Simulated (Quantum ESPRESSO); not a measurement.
# MgI₂: infrared and Raman lines

MgI₂ in the trigonal space group P3̄m1, with a = 4.076 Å and c = 6.677 Å. The modes were computed with LDA in Quantum ESPRESSO, at the computed lattice constants. Each line is drawn with a width of 12 cm⁻¹, chosen for the plot; the lines are those of transverse modes, and the longitudinal ones of polar modes lie higher.

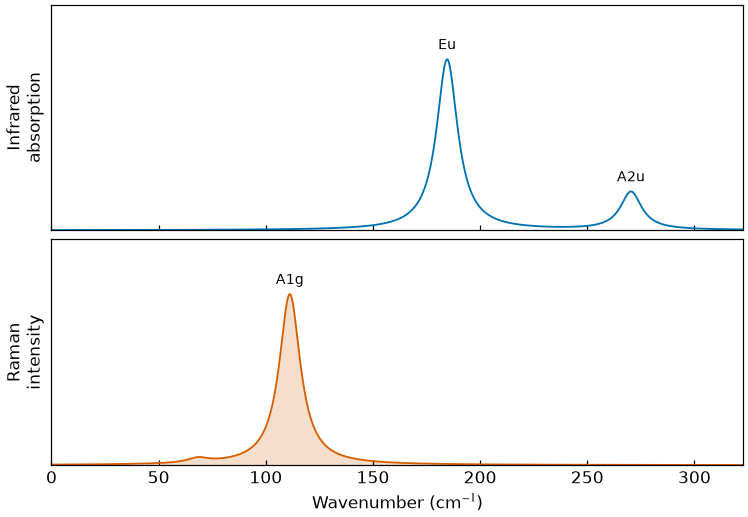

Of the 9 modes at the zone centre three are acoustic. The other 6 lie at four frequencies. In the infrared spectrum the Eu mode at 184.6 cm⁻¹ stands out. The strongest Raman line is the A1g one at 111.2 cm⁻¹. No mode appears in both spectra, as must be in a crystal with inversion symmetry.

Measured cost of this study's runs, whether or not they are used above (LDA, MgI2, 3 atoms, k-mesh 6×6×4, cutoff 76 Ry), on shared hosts:

| program | run | hardware | wall time |
| --- | --- | --- | --- |
| Quantum ESPRESSO's pw.x | SCF | 8 MPI ranks of Arm Neoverse V2 | 7.2 s |
| Quantum ESPRESSO's ph.x | phonons by linear response | 8 MPI ranks of Arm Neoverse V2 | 8.4 min |
| Quantum ESPRESSO's dynmat.x | zone-centre modes, IR and Raman | 1 thread of Arm Neoverse V2 | 0.47 s |

Each time is that of one step. Some steps read the files of earlier runs, which need not all be listed here.

[This study's Quantum ESPRESSO runs used a patched development version (8.0dev).]
